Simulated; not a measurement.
# ClGeH₃OSi: single points with varied inputs

How do the results and run time of ClGeH₃OSi respond when the settings are drawn wide?

Program: an electronic-structure code, Gaussian basis. Level of theory: the settings change from run to run. These are calculated values, not measurements.

### Step 1. The relaxed structure

An earlier PBE0-D4 in a triple-zeta def2 set relaxation fixed the geometry.

SMILES `Cl[SiH]1[O][GeH2]1`, 7 atoms, charge 0, spin multiplicity 1.

Atoms are counted from 1 here; the program's logs count them from 0.

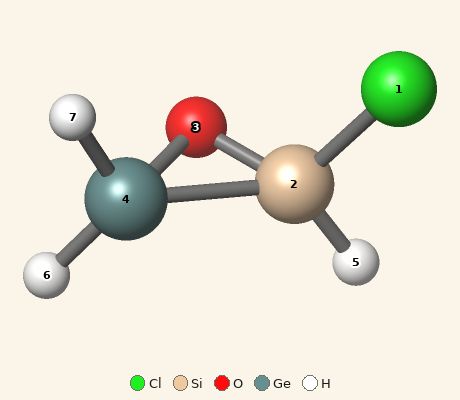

The geometry (chlorine green, silicon light orange, oxygen red, germanium teal, hydrogen white); atoms are numbered from 1 in the order of the file.

### Step 2. RPBE/def2-TZVP

Input file in.yaml:

```yaml
crystal:
  periodic: [false, false, false]
  atoms:
    - {symbol: Cl, position_ang: [0.946668, -2.488778, 0.655655]}
    - {symbol: Si, position_ang: [-0.269326, -1.038189, -0.101796]}
    - {symbol: O, position_ang: [0.399821, 0.013176, -1.157412]}
    - {symbol: Ge, position_ang: [0.044767, 1.152857, 0.326895]}
    - {symbol: H, position_ang: [-1.537989, -1.691914, -0.484359]}
    - {symbol: H, position_ang: [-0.900248, 2.274099, -0.128214]}
    - {symbol: H, position_ang: [1.377507, 1.710650, 0.843530]}
basis:
  gaussian: {orbitals: def2-TZVP}
hamiltonian: {xc: {name: RPBE}}
```

Run with:

```sh
$ dft run in.yaml --threads 2 --pin off --events-out ev --progress --plain --max-ram 4352MiB
```

What it wrote:

```text
Functional definition: RPBE
  name "RPBE"
  cite "Hammer, Hansen & Nørskov, Phys. Rev. B 59, 7413 (1999) doi:10.1103/PhysRevB.59.7413"
  cite "Perdew, Burke & Ernzerhof, Phys. Rev. Lett. 77, 3865 (1996) doi:10.1103/PhysRevLett.77.3865"
  parameter kappa = 0.804
  parameter beta = 0.06672455060314922
  exchange = rpbe_x(kappa = kappa, mu = beta*pi^2/3)
  correlation = pbe_c(beta = beta)
1149 factors; their error is unknown
mean field evaluation 1: about -79004.2010 eV, gradient 7.1e1 eV
mean field evaluation 2: about -78864.7939 eV, gradient 2.1e2 eV
mean field evaluation 4: about -79012.1593 eV, gradient 2.0e1 eV
mean field evaluation 8: about -79012.8106 eV, gradient 1.7e-1 eV
mean field evaluation 16: about -79012.7908 eV, gradient 1.0e-4 eV
mean field -79012.79076947 eV, -2903.6665039850 hartree, gradient 2.2e-5 eV, S^2 0.000000; 0 other end points of the search recorded, 0 dependent functions left out
reference -79012.79081067 eV, -2903.6665054989 hartree; 37, 37 occupied and 134, 134 virtual orbitals, 1149 factors
Total energy: -79012.79081067 eV, -2903.6665054989 hartree
```

It took 1.4 s on 2 threads of INTEL XEON PLATINUM 8581C at 2.30GHz, shared host.

### Step 3. wB97X-V/def2-TZVPP

Set apart from the defaults: coordinates scaled by 0.92.

Input file in.yaml:

```yaml
crystal:
  periodic: [false, false, false]
  atoms:
    - {symbol: Cl, position_ang: [0.870935, -2.289676, 0.603203]}
    - {symbol: Si, position_ang: [-0.247780, -0.955134, -0.093652]}
    - {symbol: O, position_ang: [0.367836, 0.012122, -1.064819]}
    - {symbol: Ge, position_ang: [0.041186, 1.060628, 0.300743]}
    - {symbol: H, position_ang: [-1.414950, -1.556561, -0.445610]}
    - {symbol: H, position_ang: [-0.828228, 2.092171, -0.117957]}
    - {symbol: H, position_ang: [1.267306, 1.573798, 0.776048]}
basis:
  gaussian: {orbitals: def2-TZVPP}
hamiltonian: {xc: {name: wB97X-V}}
output: {forces: true}
```

The command is unchanged.

What it wrote:

```text
Functional definition: wB97X-V
  name "wB97X-V"
  cite "Mardirossian & Head-Gordon, Phys. Chem. Chem. Phys. 16, 9904 (2014) doi:10.1039/C3CP54374A"
  cite "Becke, J. Chem. Phys. 107, 8554 (1997) doi:10.1063/1.475007"
  cite "Vydrov & Van Voorhis, J. Chem. Phys. 133, 244103 (2010) doi:10.1063/1.3521275"
  parameter omega = 0.3/bohr
  parameter cx = 0.167
  parameter cx1 = 0.603
  parameter cx2 = 1.194
  parameter css0 = 0.556
  parameter css1 = -0.257
  parameter cos0 = 1.219
  parameter cos1 = -1.850
  parameter b = 6.0
  parameter c = 0.01
  exchange = spin_sum(e_x_unif_sr(omega)*poly(b97_u_x, 1 - cx, cx1, cx2)) + cx*exact_x_sr(omega) + exact_x_lr(omega)
  correlation = spin_sum(e_c_pw_same_spin*poly(b97_u_same, css0, css1))
      + integral(e_c_pw_opposite_spin*poly(b97_u_opposite, cos0, cos1)) + vv10(b, c)
1318 factors; their error is unknown
242 factors; integrals over basis functions are off by at most 2.1e-5 eV
mean field evaluation 1: about -79001.5735 eV, gradient 5.8e1 eV
mean field evaluation 2: about -78997.5579 eV, gradient 7.6e1 eV
mean field evaluation 4: about -79006.8254 eV, gradient 1.4e0 eV
mean field evaluation 8: about -79006.8345 eV, gradient 3.6e-2 eV
mean field evaluation 16: about -79007.0371 eV, gradient 3.8e-5 eV
mean field -79007.03706875 eV, -2903.4550593835 hartree, gradient 3.8e-5 eV, S^2 0.000000; 0 other end points of the search recorded, 0 dependent functions left out
the calculation of the forces begins
reference -79007.03706692 eV, -2903.4550593162 hartree; 37, 37 occupied and 168, 168 virtual orbitals, 1318 factors
Total energy: -79007.03706692 eV, -2903.4550593162 hartree
Atom 0 at     0.870935    -2.289676     0.603203 Å, force     2.865108    -3.472477     1.804292 eV/Å
Atom 1 at    -0.247780    -0.955134    -0.093652 Å, force    -3.266548    -2.832202     2.387284 eV/Å
Atom 2 at     0.367836     0.012122    -1.064819 Å, force     3.076036     2.145552    -6.456041 eV/Å
Atom 3 at     0.041186     1.060628     0.300743 Å, force    -0.807910     2.323899     2.763619 eV/Å
Atom 4 at    -1.414950    -1.556561    -0.445610 Å, force    -2.532390    -1.190190    -0.761972 eV/Å
Atom 5 at    -0.828228     2.092171    -0.117957 Å, force    -1.672744     2.012832    -0.728264 eV/Å
Atom 6 at     1.267306     1.573798     0.776048 Å, force     2.338446     1.012585     0.991081 eV/Å
Dipole moment:    -0.147055     0.110435     0.215742 e Å
```

Wall time 8 s (2 threads of INTEL XEON PLATINUM 8581C at 2.30GHz, shared host); peak memory 0.78 GiB.

Largest force 7.466 eV/Å, dipole 1.36 D.

### Step 4. HSE06/x2c-TZVPPall

This run has atoms shaken by 0.03 Å.

Input file in.yaml:

```yaml
crystal:
  periodic: [false, false, false]
  atoms:
    - {symbol: Cl, position_ang: [0.930218, -2.487078, 0.648664]}
    - {symbol: Si, position_ang: [-0.270998, -1.045050, -0.051458]}
    - {symbol: O, position_ang: [0.453314, 0.026476, -1.154908]}
    - {symbol: Ge, position_ang: [0.041699, 1.125319, 0.383029]}
    - {symbol: H, position_ang: [-1.462513, -1.654031, -0.510823]}
    - {symbol: H, position_ang: [-0.874904, 2.289846, -0.123179]}
    - {symbol: H, position_ang: [1.387756, 1.708508, 0.852632]}
basis:
  gaussian: {orbitals: x2c-TZVPPall}
hamiltonian: {xc: {name: HSE06}}
output: {forces: true}
```

Launched as before.

What it wrote:

```text
Functional definition: HSE06
  name "HSE06"
  cite "Heyd, Scuseria & Ernzerhof, J. Chem. Phys. 118, 8207 (2003) doi:10.1063/1.1564060"
  cite "Krukau, Vydrov, Izmaylov & Scuseria, J. Chem. Phys. 125, 224106 (2006) doi:10.1063/1.2404663"
  cite "Heyd & Scuseria, J. Chem. Phys. 120, 7274 (2004) doi:10.1063/1.1668634"
  cite "Ernzerhof & Perdew, J. Chem. Phys. 109, 3313 (1998) doi:10.1063/1.476928"
  cite "Perdew, Burke & Ernzerhof, Phys. Rev. Lett. 77, 3865 (1996) doi:10.1103/PhysRevLett.77.3865"
  parent pbe
  parameter a = 0.25
  parameter omega = 0.11/bohr
  # The whole range is PBE's own exchange, as in plane waves. The composition of these papers is wPBEh.
  exchange = pbe_x - a*pbe_x_sr(omega) + a*exact_x_sr(omega)
  correlation = pbe_c
1356 factors; their error is unknown
87 factors; integrals over basis functions are off by at most 5.9e-7 eV
mean field evaluation 1: about -79643.2648 eV, gradient 6.2e1 eV
mean field evaluation 2: about -79561.1245 eV, gradient 1.8e2 eV
mean field evaluation 4: about -79649.7972 eV, gradient 9.3e0 eV
mean field evaluation 8: about -79649.9082 eV, gradient 2.2e-1 eV
mean field evaluation 16: about -79650.0974 eV, gradient 9.6e-5 eV
mean field -79650.09744252 eV, -2927.0870922377 hartree, gradient 4.7e-5 eV, S^2 0.000000; 0 other end points of the search recorded, 0 dependent functions left out
the calculation of the forces begins
reference -79650.09748188 eV, -2927.0870936839 hartree; 37, 37 occupied and 168, 168 virtual orbitals, 1356 factors
Total energy: -79650.09748188 eV, -2927.0870936839 hartree
Relativity: scalar
Atom 0 at     0.930218    -2.487078     0.648664 Å, force     0.361141    -0.486406     0.359350 eV/Å
Atom 1 at    -0.270998    -1.045050    -0.051458 Å, force     1.542557     1.621874    -1.424911 eV/Å
Atom 2 at     0.453314     0.026476    -1.154908 Å, force    -0.933625    -0.798725     1.666881 eV/Å
Atom 3 at     0.041699     1.125319     0.383029 Å, force     0.178475     0.735835    -0.742920 eV/Å
Atom 4 at    -1.462513    -1.654031    -0.510823 Å, force    -1.171738    -0.526210    -0.245030 eV/Å
Atom 5 at    -0.874904     2.289846    -0.123179 Å, force     0.202271    -0.430113     0.272922 eV/Å
Atom 6 at     1.387756     1.708508     0.852632 Å, force    -0.179082    -0.116254     0.113707 eV/Å
Dipole moment:    -0.278916     0.105794     0.360090 e Å
```

It took 4.4 s on 2 threads of INTEL XEON PLATINUM 8581C at 2.30GHz, shared host; peak memory 0.67 GiB.

Largest force 2.653 eV/Å, dipole 2.25 D.

### Step 5. r2SCAN50/ANO-RCC-VTZP

Set apart from the defaults: density fitting with cc-pVTZ-jkfit, a point charge of -1.00 e beside it, D3(BJ) dispersion, high accuracy.

Input file in.yaml:

```yaml
crystal:
  periodic: [false, false, false]
  atoms:
    - {symbol: Cl, position_ang: [0.946668, -2.488778, 0.655655]}
    - {symbol: Si, position_ang: [-0.269326, -1.038189, -0.101796]}
    - {symbol: O, position_ang: [0.399821, 0.013176, -1.157412]}
    - {symbol: Ge, position_ang: [0.044767, 1.152857, 0.326895]}
    - {symbol: H, position_ang: [-1.537989, -1.691914, -0.484359]}
    - {symbol: H, position_ang: [-0.900248, 2.274099, -0.128214]}
    - {symbol: H, position_ang: [1.377507, 1.710650, 0.843530]}
basis:
  gaussian: {orbitals: ANO-RCC-VTZP, fitting: {mean_field: cc-pVTZ-jkfit}, point_charges: [{charge: -1.00, position_ang: [4.842, -0.447, -0.986]}]}
hamiltonian: {xc: {name: r2SCAN50}, dispersion: d3bj}
accuracy: high
```

Launched as before.

What it wrote:

```text
Warning: the engine holds no damping parameters fitted to this dispersion correction and functional, so the run takes those fitted to r2scan50 beside the three-body term, which d3bj leaves out (hamiltonian.dispersion, under Limitations)
Functional definition: r2SCAN50
  name "r2SCAN50"
  cite "Bursch, Neugebauer, Ehlert & Grimme, J. Chem. Phys. 156, 134105 (2022) doi:10.1063/5.0086040"
  cite "Furness, Kaplan, Ning, Perdew & Sun, J. Phys. Chem. Lett. 11, 8208 (2020) doi:10.1021/acs.jpclett.0c02405"
  cite "Furness, Kaplan, Ning, Perdew & Sun, J. Phys. Chem. Lett. 11, 9248 (2020) doi:10.1021/acs.jpclett.0c03077"
  parent r2scan
  parameter a = 0.5
  parameter k0 = 0.174
  parameter k1 = 0.065
  parameter a1 = 4.9479
  exchange = (1 - a)*r2scan_x(k0 = k0, k1 = k1, a1 = a1) + a*exact_x
  correlation = r2scan_c
618 factors; integrals over basis functions are off by at most 5.0e-1 eV
mean field evaluation 1: about -79657.5484 eV, gradient 5.0e1 eV
mean field evaluation 2: about -79647.6513 eV, gradient 8.7e1 eV
mean field evaluation 4: about -79662.0343 eV, gradient 1.5e0 eV
mean field evaluation 8: about -79662.0385 eV, gradient 3.2e-2 eV
mean field evaluation 16: about -79662.0385 eV, gradient 2.0e-5 eV
mean field -79662.03854639 eV, -2927.5259197109 hartree, gradient 3.5e-8 eV, S^2 0.000000; 0 other end points of the search recorded, 0 dependent functions left out
reference -79662.03854744 eV, -2927.5259197493 hartree; 37, 37 occupied and 146, 146 virtual orbitals, 618 factors
Total energy: -79662.10460132 eV, -2927.5283471845 hartree
Relativity: scalar
```

Run time: 13 s. Hardware: 2 threads of INTEL XEON PLATINUM 8581C at 2.30GHz, shared host; peak memory 0.48 GiB.

### Step 6. RPBE/def2-TZVP

Set apart from the defaults: coordinates scaled by 1.12, finite nuclei, D3(BJ) with three-body dispersion, relativity set to none.

Input file in.yaml:

```yaml
crystal:
  periodic: [false, false, false]
  atoms:
    - {symbol: Cl, position_ang: [1.060269, -2.787431, 0.734334]}
    - {symbol: Si, position_ang: [-0.301645, -1.162771, -0.114012]}
    - {symbol: O, position_ang: [0.447800, 0.014757, -1.296301]}
    - {symbol: Ge, position_ang: [0.050140, 1.291200, 0.366122]}
    - {symbol: H, position_ang: [-1.722548, -1.894944, -0.542482]}
    - {symbol: H, position_ang: [-1.008278, 2.546990, -0.143599]}
    - {symbol: H, position_ang: [1.542807, 1.915927, 0.944754]}
basis:
  gaussian: {orbitals: def2-TZVP, nuclear_model: gaussian}
hamiltonian: {xc: {name: RPBE}, dispersion: d3bjatm, pseudopotentials: {relativity: none}}
output: {forces: true}
```

The command is unchanged.

What it wrote:

```text
Functional definition: RPBE
  name "RPBE"
  cite "Hammer, Hansen & Nørskov, Phys. Rev. B 59, 7413 (1999) doi:10.1103/PhysRevB.59.7413"
  cite "Perdew, Burke & Ernzerhof, Phys. Rev. Lett. 77, 3865 (1996) doi:10.1103/PhysRevLett.77.3865"
  parameter kappa = 0.804
  parameter beta = 0.06672455060314922
  exchange = rpbe_x(kappa = kappa, mu = beta*pi^2/3)
  correlation = pbe_c(beta = beta)
1149 factors; their error is unknown
mean field evaluation 1: about -79001.1643 eV, gradient 7.4e1 eV
mean field evaluation 2: about -78814.4338 eV, gradient 2.0e2 eV
mean field evaluation 4: about -79009.4626 eV, gradient 2.8e1 eV
mean field evaluation 8: about -79011.1028 eV, gradient 9.5e-1 eV
mean field evaluation 16: about -79011.0880 eV, gradient 1.6e-3 eV
mean field -79011.08795154 eV, -2903.6039265801 hartree, gradient 5.2e-5 eV, S^2 0.000000; 0 other end points of the search recorded, 0 dependent functions left out
the calculation of the forces begins
reference -79011.08799519 eV, -2903.6039281842 hartree; 37, 37 occupied and 134, 134 virtual orbitals, 1149 factors
Total energy: -79012.31851690 eV, -2903.6491490229 hartree
Atom 0 at     1.060269    -2.787431     0.734334 Å, force    -1.447854     1.709443    -0.891832 eV/Å
Atom 1 at    -0.301645    -1.162771    -0.114012 Å, force     1.512757     1.483704    -1.235014 eV/Å
Atom 2 at     0.447800     0.014757    -1.296301 Å, force    -1.465427    -1.338904     2.827095 eV/Å
Atom 3 at     0.050140     1.291200     0.366122 Å, force     0.292415    -0.862180    -0.926239 eV/Å
Atom 4 at    -1.722548    -1.894944    -0.542482 Å, force     1.458341     0.676968     0.438601 eV/Å
Atom 5 at    -1.008278     2.546990    -0.143599 Å, force     0.978870    -1.111275     0.383877 eV/Å
Atom 6 at     1.542807     1.915927     0.944754 Å, force    -1.329101    -0.557756    -0.596489 eV/Å
Dipole moment:    -0.369211     0.315821     0.284662 e Å
```

Wall time 1.6 s (2 threads of INTEL XEON PLATINUM 8581C at 2.30GHz, shared host).

Largest force 3.454 eV/Å, dipole 2.70 D.

(Part 1 of 2 ends here.)

Hardware used for the timed runs behind this: 2 threads of Intel Xeon Platinum 8581C. The machines were shared, and the program was a development build.
